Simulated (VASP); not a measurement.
# Band structure of ZrSe₂, by element

ZrSe₂ (space group P3̄m1, No. 164); a = 3.798 Å and c = 6.192 Å. Computed with PBE in VASP (12 × 12 × 6 k-points). The size of the dots shows how much of each state lies on each element, as shares of the weight projected on atoms.

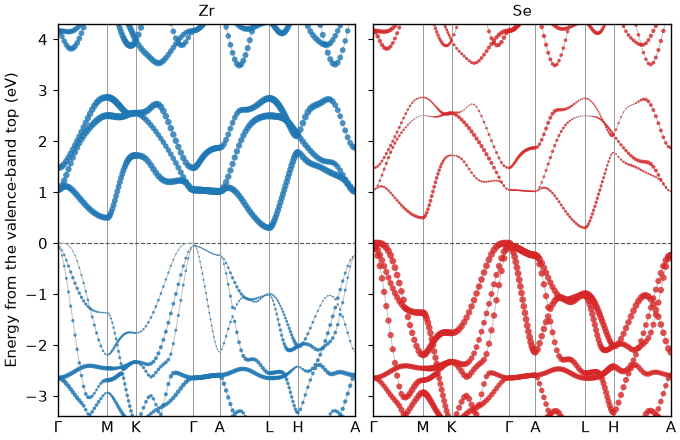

At the valence-band top, at Γ, nearly all of the weight lies on Se. At the conduction-band bottom, at L, 84 % of the weight lies on Zr and 16 % on Se. On the lines shown, the highest filled state is at Γ, the lowest empty one at L. The gap between them is 0.30 eV and indirect; the smallest vertical gap is 1.04 eV, at Γ. Gaps from PBE tend to fall short of measured ones, often by a third or more. Spin–orbit coupling isn't included.

Run time: 34 s on 4 MPI ranks of Intel Xeon 6975P-C (Granite Rapids), shared host (VASP, SCF and bands, PBE, ZrSe2, 3 atoms, k-mesh 12×12×6, cutoff 400 eV).
